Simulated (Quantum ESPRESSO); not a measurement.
# Electron bands of GaN

GaN (space group F4̄3m, No. 216), a = 4.507 Å. The bands below were taken from a PBE calculation by Quantum ESPRESSO (a plane-wave cutoff of 980 eV). Dots are the computed points. Zero is the top of the valence band.

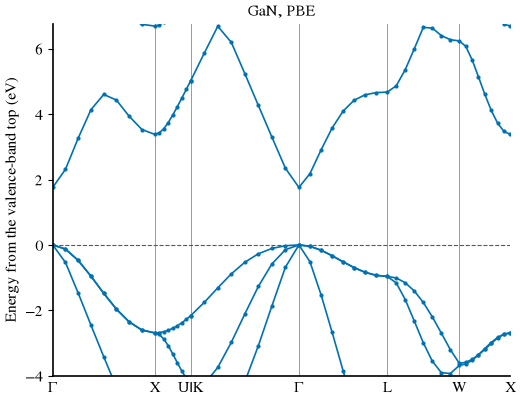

## Exercises

1. Where on the path is the highest filled state?
2. Where is the bottom of the conduction band?
3. Is the gap on this path direct, and how large is it?

## Answers

1. At Γ.
2. At Γ.
3. Direct, 1.76 eV.

PBE as a rule gives too small a gap, so the measured one is probably larger.

Measured cost of this study's runs, whether or not they are used above (Quantum ESPRESSO's pw.x, PBE, GaN, 2 atoms, cutoff 72 Ry), all on 4 MPI ranks of Arm Neoverse V1, shared host:

| run | k-mesh | wall time |
| --- | --- | --- |
| SCF | 8×8×8 | 4.6 s |
| bands at fixed density | – | 2.6 s |

Each time is that of one step. Some steps read the files of earlier runs, which need not all be listed here.

[This study's Quantum ESPRESSO runs used version 7.5.]
